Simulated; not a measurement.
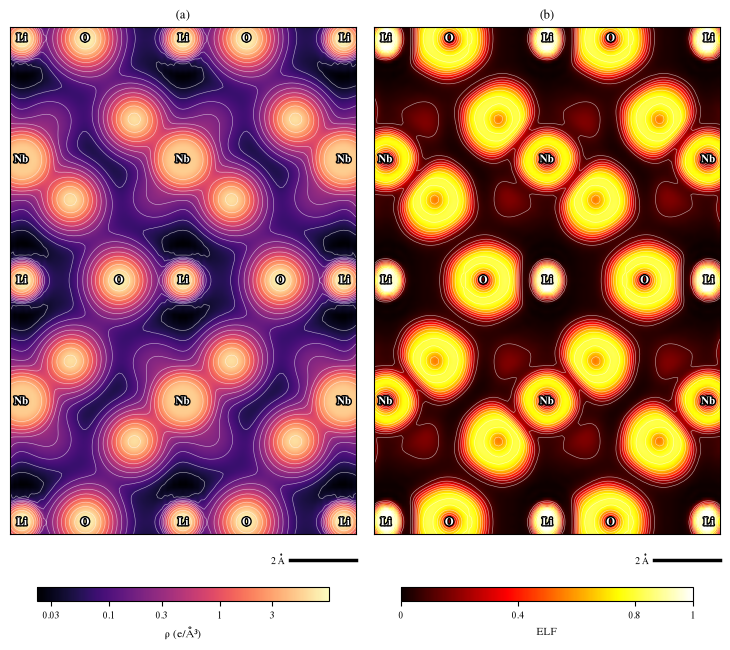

*LiNbO3. (a) valence charge density (pseudo); (b) ELF on the (010) plane of the conventional cell.*

Space group R-3c; a point of a scan over the structure, not its minimum; changed on purpose from its base cell (shift of O5 along [1 0 0], its symmetry partners moved alike: +0.100 A in the relaxed cell; c/a of the conventional cell at fixed volume 2.9981); not relaxed (largest force 0.9 eV/Å); computed pressure about 8 GPa in this cell; PAW files of the earlier set (soft_1).

Method: DFT LDA, scalar-relativistic, plane waves, PAW.

In a PAW calculation such maps are meaningful between the atoms, not at the nuclei.

What do the fields say about this system?

Atoms in the plane: Li, Nb and O.
Atoms just off the plane (O, 0.3 Å away) can leave unmarked features too.
Li–O (1.94 Å): the density is about 0.38 e/Å³ at the midpoint; the ELF peaks at about 0.85 in the valence shell of O, 0.7 Å from its nucleus, and falls to about 0.05 next to Li; a largely ionic contact.
Between the atoms the lowest density in this plane is 0.02 e/Å³.
The features right at Li and Nb lie inside the PAW spheres, where the map follows smoothed inner orbitals and isn't to be read closely.

Does the calculation make it a metal, or give it a gap?

It is gapped, with a Kohn–Sham gap of 2.2 eV on the k-point mesh, an upper bound to the gap of this method.

Time and hardware: the LDA single point behind this (10 atoms in its input) took 14 s (wall time) on 2 threads of Arm Neoverse N1, with a peak memory of 0.48 GiB. Command: `dft run input.yaml --threads 2 --pin off --max-ram 4096MiB --backend cpu --events-out ev --progress --plain --runs-dir out`. The host was shared with other jobs. The program was a development build.
